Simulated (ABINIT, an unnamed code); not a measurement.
## Converging GW for BAs (P6_3mc) in ABINIT

Aim: raise bands and screening cutoff together for BAs (P6_3mc) and follow gap and time.

Main program and level: ABINIT 10.8.3; LDA and many-body steps on it, plane waves.

## (1) Set-up

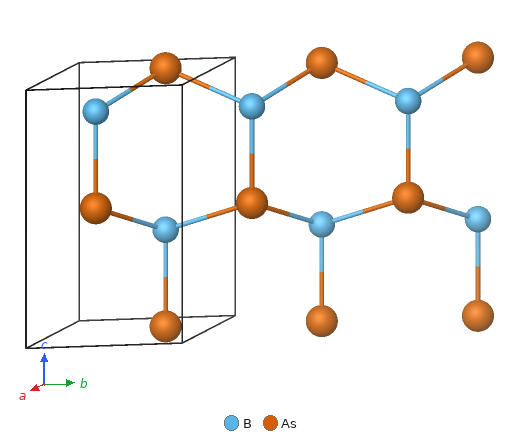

The cell as given, from a free direction (boron blue, arsenic orange). 1×3×1 cells are drawn. Some periodic images of atoms are drawn too.

The cell and positions are those that the Materials Project relaxed with its own functionals (PBE, PBE+U or r2SCAN), kept fixed. This is not the form that BAs usually takes at ambient conditions.

## (2) Empty states on the mesh, 3×3×2 mesh, 210 bands

This step: ABINIT 10.8.3; DFT, LDA, plane waves, norm-conserving pseudopotentials.

The sums over transitions need many empty states on a uniform mesh; this step solves for them.

Input file run.abi:

```
acell 3*1.0 Angstrom
rprim 
  3.390934005812 -0.000000000003 0.000000000000
  -1.695467002904 2.936634991591 0.000000000000
  0.000000000000 0.000000000000 5.609546000000
ntypat 2
znucl 5 33
natom 4
typat 1 1 2 2
xred 
  0.333333333333 0.666666666667 0.374676000000
  0.666666666667 0.333333333333 0.874676000000
  0.333333333333 0.666666666667 0.000323000000
  0.666666666667 0.333333333333 0.500323000000
pp_dirpath "pseudos"
pseudos "B.upf, As.upf"
ecut 44
ngkpt 3 3 2
nshiftk 1
shiftk 0 0 0
kptopt 1
chksymbreak 0
iscf -2
irdden 1
istwfk *1
nband 210
nbdbuf 18
tolwfr 1e-09
nstep 60
prtvol 0
indata_prefix "in"
outdata_prefix "out"
tmpdata_prefix "tmp"
```

Run with:

```console
$ OMP_NUM_THREADS=1 mpirun -n 4 abinit run.abi > log
```

Numbers of over 12 decimals in the logs are rounded to 6 here.

The program printed:

```text
.Version 10.8.3 of ABINIT. v10.8.2 released Aug 2026.

 Symmetries : space group P6_3 m c (#186); Bravais hP (primitive hexag.)
[... echo of the input left out ...]
== DATASET  1 ==================================================================
-   mpi_nproc: 4, omp_nthreads: 1 (-1 if OMP is not activated)

--- !DatasetInfo
iteration_state: {dtset: 1, }
dimensions: {natom: 4, nkpt: 6, mband: 210, nsppol: 1, nspinor: 1, nspden: 1, mpw: 5275, }
cutoff_energies: {ecut:  44.0, pawecutdg:  -1.0, }
[...]
4.35569    4.35569    4.38228    4.39938    4.39938    4.42924    4.44271    4.44271
   4.47363    4.50687    4.50757    4.50898    4.51552    4.51596    4.51970    4.52774
   4.53227    4.55139
 prteigrs : prtvol=0 or 1, do not print more k-points.

== END DATASET(S) ==============================================================
================================================================================

 -outvars: echo values of variables after computation  --------
            nband         210
             nkpt           6
          spgroup         186
 [... the other variables as echoed above ...]

 Calculation completed.
```

It took 79 s on 4 MPI ranks of Arm Neoverse V2, shared host; peak memory 0.41 GiB.

This step gave:

| Item | Value |
| --- | --- |
| gap | 1.377 eV |
| k of the valence top | 0, 0, 0 |
| k of the conduction bottom | 0.3333, 0.3333, 0 |
| least direct gap | 2.029 eV |
| k points computed | 6 |
| lowest point of the top converged band, above the valence top | 104.9747 eV |

On this mesh the gap is 1.377 eV.

The density comes from a self-consistent run that is not shown.

## (3) Screening, 3×3×2 mesh, 46 bands, screening to 76.2 eV

The RPA dielectric matrix is built and inverted for each q.

This step: RPA screening on LDA, plane waves, norm-conserving pseudopotentials.

Edit run.abi of step 2 so:

```diff
@@ -22,10 +22,11 @@
 chksymbreak 0
-iscf -2
-irdden 1
 istwfk *1
-nband 210
-nbdbuf 18
-tolwfr 1e-09
-nstep 60
-prtvol 0
+occopt 1
+irdwfk 1
+optdriver 3
+nband 46
+ecuteps 2.8
+inclvkb 2
+awtr 1
+symchi 1
 indata_prefix "in"
```

The program printed:

```text
.Version 10.8.3 of ABINIT. v10.8.2 released Aug 2026.

 Symmetries : space group P6_3 m c (#186); Bravais hP (primitive hexag.)
[... echo of the input left out ...]
== DATASET  1 ==================================================================
-   mpi_nproc: 4, omp_nthreads: 1 (-1 if OMP is not activated)

--- !DatasetInfo
iteration_state: {dtset: 1, }
dimensions: {natom: 4, nkpt: 6, mband: 46, nsppol: 1, nspinor: 1, nspden: 1, mpw: 5275, }
cutoff_energies: {ecut:  44.0, pawecutdg:  -1.0, }
electrons: {nelect:   5.20000000E+01, charge:   0.00000000E+00, occopt:   1.00000000E+00, tsmear:   1.00000000E-02, }

 SCREENING: Calculation of the susceptibility and dielectric matrices

 Based on a program developped by R.W. Godby, V. Olevano, G. Onida, and L. Reining.
 Incorporated in ABINIT by V. Olevano, G.-M. Rignanese, and M. Torrent.
.Using double precision arithmetic ; gwpc =  8

[... cell and pseudopotentials left out ...]
--------------------------------------------------------------------------------

 ==== K-mesh for the wavefunctions ====
 Number of points in the irreducible wedge :     6
[... list of points left out ...]
 Together with 12 symmetry operations and time-reversal symmetry
 yields    18 points in the full Brillouin Zone.

 ==== Q-mesh for the screening function ====
 Number of points in the irreducible wedge :     6
[... list of points left out ...]
 Together with 12 symmetry operations and time-reversal symmetry
 yields    18 points in the full Brillouin Zone.

 setmesh: FFT mesh size selected  =    24x   24x   40
          total number of points  =        23040

 vcoul_init : cutoff-mode = AUXILIARY_FUNCTION
 q-points for optical limit:   1
     1)      0.000010    0.000020    0.000030

- screening: taking advantage of time-reversal symmetry
- Maximum band index for partially occupied states nbvw = 26
- Remaining bands to be divided among processors   nbcw = 20
- Number of bands treated by each node ~5

 Number of electrons calculated from density =   52.0000; Expected =   52.0000
 average of density, n =  0.137946
 r_s =    1.2006
 omega_plasma =   35.8270 [eV]

 calculating chi0 at frequencies [eV] :
  1    0.000000E+00    0.000000E+00
  2    0.000000E+00    3.582700E+01

--------------------------------------------------------------------------------
  q-point number  1        q = ( 0.000000, 0.000000, 0.000000) [r.l.u.]
--------------------------------------------------------------------------------
[... chi0 elements left out ...]
 For q-point:  0.000010 0.000020 0.000030
  dielectric constant =  14.1137
  dielectric constant without local fields =  15.6036

  Average fulfillment of the sum rule on Im[epsilon] for q-point    1 :     17.77  [%]
[... wings left out ...]
  q-point number  2        q = ( 0.333333, 0.000000, 0.000000) [r.l.u.]
--------------------------------------------------------------------------------
[... chi0 elements left out ...]
  Average fulfillment of the sum rule on Im[epsilon] for q-point    2 :     22.09  [%]

 [... 4 further q-points ...]
```

Run time: 5.8 s. Hardware: 4 MPI ranks; peak memory 0.64 GiB; 23 s of CPU time.

Numbers from this step:

```yaml
eps_infinity_with_local_fields_on_this_mesh_along_the_program_s_q_direction: 14.11
the_same_without_local_fields: 15.60
plasma_frequency: 35.83 eV
plane_waves_in_the_screening_matrix: 97
```

Local fields lower ε∞ by 10 %. On a Γ-centred mesh this coarse the value itself is usually too large, while a short band sum pulls it down.

## (4) 46 bands, 76.2 eV

The self-energy is evaluated for the states that the input lists, and the levels follow from it, in one-shot runs by the linearised quasiparticle equation.

This step: G0W0 on LDA, plane waves, norm-conserving pseudopotentials.

Edit run.abi of step 3 so:

```diff
@@ -25,8 +25,17 @@
 irdwfk 1
-optdriver 3
+optdriver 4
 nband 46
+gwcalctyp 0
+ecutsigx 44
+symsigma 1
+nkptgw 2
+kptgw 
+  0.0000000000 0.0000000000 0.0000000000
+  0.3333333333 0.3333333333 0.0000000000
+bdgw 
+  25 29
+  24 29
 ecuteps 2.8
-inclvkb 2
-awtr 1
-symchi 1
+irdscr 1
+ppmodel 1
 indata_prefix "in"
```

The program printed:

```text
.Version 10.8.3 of ABINIT. v10.8.2 released Aug 2026.

 Symmetries : space group P6_3 m c (#186); Bravais hP (primitive hexag.)
[... echo of the input left out ...]
== DATASET  1 ==================================================================
-   mpi_nproc: 4, omp_nthreads: 1 (-1 if OMP is not activated)

--- !DatasetInfo
iteration_state: {dtset: 1, }
dimensions: {natom: 4, nkpt: 6, mband: 46, nsppol: 1, nspinor: 1, nspden: 1, mpw: 5275, }
cutoff_energies: {ecut:  44.0, pawecutdg:  -1.0, }
electrons: {nelect:   5.20000000E+01, charge:   0.00000000E+00, occopt:   1.00000000E+00, tsmear:   1.00000000E-02, }

 SIGMA: Calculation of the GW corrections

 Based on a program developped by R.W. Godby, V. Olevano, G. Onida, and L. Reining.
 Incorporated in ABINIT by V. Olevano, G.-M. Rignanese, and M. Torrent.
.Using double precision arithmetic ; gwpc =  8

[... cell and pseudopotentials left out ...]
--------------------------------------------------------------------------------

 ==== K-mesh for the wavefunctions ====
 Number of points in the irreducible wedge :     6
[... list of points left out ...]
 Together with 12 symmetry operations and time-reversal symmetry
 yields    18 points in the full Brillouin Zone.

 ==== Q-mesh for screening function ====
 Number of points in the irreducible wedge :     6
[... list of points left out ...]
 Together with 12 symmetry operations and time-reversal symmetry
 yields    18 points in the full Brillouin Zone.

 vcoul_init : cutoff-mode = AUXILIARY_FUNCTION
 q-points for optical limit:   1
     1)      0.000010    0.000020    0.000030
 setmesh: FFT mesh size selected  =    36x   36x   64
          total number of points  =        82944

 Number of electrons calculated from density =   52.0000; Expected =   52.0000
 average of density, n =  0.137946
 r_s =    1.2006
 omega_plasma =   35.8270 [eV]

 === KS Band Gaps ===
  >>>> For spin  1
   Minimum direct gap =   2.0288 [eV], located at k-point      :   0.0000  0.0000  0.0000
   Fundamental gap    =   1.3774 [eV], Top of valence bands at :   0.0000  0.0000  0.0000
                                       Bottom of conduction at :   0.3333  0.3333  0.0000
 SIGMA fundamental parameters:
 PLASMON POLE MODEL  1
 number of plane-waves for SigmaX                 5275
 number of plane-waves for SigmaC and W             97
 number of plane-waves for wavefunctions          5275
 number of bands                                    46
 number of independent spin polarizations            1
 number of spinorial components                      1
 number of k-points in IBZ                           6
 number of q-points in IBZ                           6
 number of symmetry operations                      12
 number of k-points in BZ                           18
 number of q-points in BZ                           18
 number of frequencies for dSigma/dE                 9
 frequency step for dSigma/dE [eV]                0.25
 number of omega for Sigma on real axis              0
 max omega for Sigma on real axis  [eV]           0.00
 zcut for avoiding poles [eV]                     0.10

 EPSILON^-1 parameters (SCR file):
 dimension of the eps^-1 matrix on file             97
 dimension of the eps^-1 matrix used                97
 number of plane-waves for wavefunctions          5275
 number of bands                                    46
 number of q-points in IBZ                           6
 number of frequencies                               2
 number of real frequencies                          1
 number of imag frequencies                          1

 matrix elements of self-energy operator (all in [eV])

 Perturbative Calculation

--- !SelfEnergy_ee
iteration_state: {dtset: 1, }
kpoint     : [   0.000,    0.000,    0.000, ]
spin       : 1
KS_gap     :    2.029
QP_gap     :    2.715
Delta_QP_KS:    0.687
data: !SigmaeeData |
     Band     E0 <VxcDFT>   SigX SigC(E0)      Z dSigC/dE  Sig(E)    E-E0       E
       25   7.671 -14.446 -15.805   2.368   0.812  -0.231 -13.626   0.820   8.492
       26   7.671 -14.446 -15.805   2.368   0.812  -0.231 -13.626   0.820   8.492
       27   9.700 -13.516  -8.127  -3.528   0.810  -0.235 -12.009   1.507  11.207
       28  10.385 -12.997  -7.858  -3.107   0.817  -0.223 -11.336   1.661  12.046
       29  10.385 -12.997  -7.858  -3.107   0.817  -0.223 -11.336   1.661  12.046

--- !SelfEnergy_ee
iteration_state: {dtset: 1, }
kpoint     : [   0.333,    0.333,    0.000, ]
spin       : 1
KS_gap     :    5.814
QP_gap     :    6.549
Delta_QP_KS:    0.736
data: !SigmaeeData |
     Band     E0 <VxcDFT>   SigX SigC(E0)      Z dSigC/dE  Sig(E)    E-E0       E
       24   3.000 -12.834 -15.443   3.121   0.793  -0.260 -12.428   0.406   3.406
       25   3.000 -12.834 -15.443   3.121   0.793  -0.260 -12.428   0.406   3.406
       26   3.235 -12.875 -15.439   3.065   0.796  -0.256 -12.476   0.399   3.634
       27   9.049 -10.480  -5.915  -3.197   0.829  -0.206  -9.346   1.135  10.183
       28  13.592 -13.579  -6.965  -4.277   0.787  -0.270 -11.739   1.840  15.432
       29  13.592 -13.579  -6.965  -4.277   0.787  -0.270 -11.739   1.840  15.432

== END DATASET(S) ==============================================================
================================================================================

 -outvars: echo values of variables after computation  --------
           etotal      0.0000000000E+00
            nband          46
             nkpt           6
          spgroup         186
 [... the other variables as echoed above ...]

 Calculation completed.
```

Wall time 3.2 s (4 MPI ranks); peak memory 0.56 GiB.

This step gave:

```
G0W0 gap on the points computed              : 1.691 eV
starting gap on the mesh                     : 1.377 eV
k of the valence top                         : 0, 0, 0
k of the conduction bottom                   : 0.3333, 0.3333, 0
Z at the valence top                         : 0.812
Z at the conduction bottom                   : 0.829
least direct G0W0 gap on the computed points : 2.715 eV
```

The gap on the mesh goes from 1.38 eV to 1.69 eV, a correction of +0.31 eV.

## (5) Screening, 3×3×2 mesh, 94 bands, screening to 141.5 eV

This step: RPA screening on LDA, plane waves, norm-conserving pseudopotentials.

Edit run.abi of step 4 so:

```diff
@@ -25,17 +25,8 @@
 irdwfk 1
-optdriver 4
-nband 46
-gwcalctyp 0
-ecutsigx 44
-symsigma 1
-nkptgw 2
-kptgw 
-  0.0000000000 0.0000000000 0.0000000000
-  0.3333333333 0.3333333333 0.0000000000
-bdgw 
-  25 29
-  24 29
-ecuteps 2.8
-irdscr 1
-ppmodel 1
+optdriver 3
+nband 94
+ecuteps 5.2
+inclvkb 2
+awtr 1
+symchi 1
 indata_prefix "in"
```

The program printed:

```text
.Version 10.8.3 of ABINIT. v10.8.2 released Aug 2026.

 Symmetries : space group P6_3 m c (#186); Bravais hP (primitive hexag.)
[... echo of the input left out ...]
== DATASET  1 ==================================================================
-   mpi_nproc: 4, omp_nthreads: 1 (-1 if OMP is not activated)

--- !DatasetInfo
iteration_state: {dtset: 1, }
dimensions: {natom: 4, nkpt: 6, mband: 94, nsppol: 1, nspinor: 1, nspden: 1, mpw: 5275, }
cutoff_energies: {ecut:  44.0, pawecutdg:  -1.0, }
electrons: {nelect:   5.20000000E+01, charge:   0.00000000E+00, occopt:   1.00000000E+00, tsmear:   1.00000000E-02, }

 SCREENING: Calculation of the susceptibility and dielectric matrices

 Based on a program developped by R.W. Godby, V. Olevano, G. Onida, and L. Reining.
 Incorporated in ABINIT by V. Olevano, G.-M. Rignanese, and M. Torrent.
.Using double precision arithmetic ; gwpc =  8

[... cell and pseudopotentials left out ...]
--------------------------------------------------------------------------------

 ==== K-mesh for the wavefunctions ====
 Number of points in the irreducible wedge :     6
[... list of points left out ...]
 Together with 12 symmetry operations and time-reversal symmetry
 yields    18 points in the full Brillouin Zone.

 ==== Q-mesh for the screening function ====
 Number of points in the irreducible wedge :     6
[... list of points left out ...]
 Together with 12 symmetry operations and time-reversal symmetry
 yields    18 points in the full Brillouin Zone.

 setmesh: FFT mesh size selected  =    27x   27x   48
          total number of points  =        34992

 vcoul_init : cutoff-mode = AUXILIARY_FUNCTION
 q-points for optical limit:   1
     1)      0.000010    0.000020    0.000030

- screening: taking advantage of time-reversal symmetry
- Maximum band index for partially occupied states nbvw = 26
- Remaining bands to be divided among processors   nbcw = 68
- Number of bands treated by each node ~17

 Number of electrons calculated from density =   52.0000; Expected =   52.0000
 average of density, n =  0.137946
 r_s =    1.2006
 omega_plasma =   35.8270 [eV]

 calculating chi0 at frequencies [eV] :
  1    0.000000E+00    0.000000E+00
  2    0.000000E+00    3.582700E+01

--------------------------------------------------------------------------------
  q-point number  1        q = ( 0.000000, 0.000000, 0.000000) [r.l.u.]
--------------------------------------------------------------------------------
[... chi0 elements left out ...]
 For q-point:  0.000010 0.000020 0.000030
  dielectric constant =  14.0730
  dielectric constant without local fields =  15.6358

  Average fulfillment of the sum rule on Im[epsilon] for q-point    1 :     33.11  [%]
[... wings left out ...]
  q-point number  2        q = ( 0.333333, 0.000000, 0.000000) [r.l.u.]
--------------------------------------------------------------------------------
[... chi0 elements left out ...]
  Average fulfillment of the sum rule on Im[epsilon] for q-point    2 :     35.46  [%]

 [... 4 further q-points ...]
```

It took 18 s on 4 MPI ranks; peak memory 1 GiB; 71 s of CPU time.

This step gave:

| Quantity | Value |
| --- | --- |
| ε∞ with local fields, on this mesh, along the program's q direction | 14.07 |
| the same without local fields | 15.64 |
| plasma frequency | 35.83 eV |
| plane waves in the screening matrix | 233 |

(Continued in part 2 of 2.)

[Paths, hosts, dates, memory and timing lines, banners, echoed tables and standing remarks are left out of the program output.]

[Logs are printed without paths, hosts, clocks, repeated set-up lines and the standing remarks that a program may print on its own settings, such as how far it seeks lower states.]

[Runs of the session that timed out or met a known fault of the program may be left out.]

[Hosts, paths, dates, database ids (printed as entryN), source tags and the programs' standing remarks are cut or masked in the printed files.]

[G0W0 gaps are taken among the corrected bands and points alone; a level outside them can change the order at an edge.]

[Where the unnamed code stands beside ABINIT at settings called matched, ABINIT's density can come from a denser mesh and the files from another edition; pairs whose starting gaps differed by over 0.03 eV were left out, so agreement reads better than it is.]
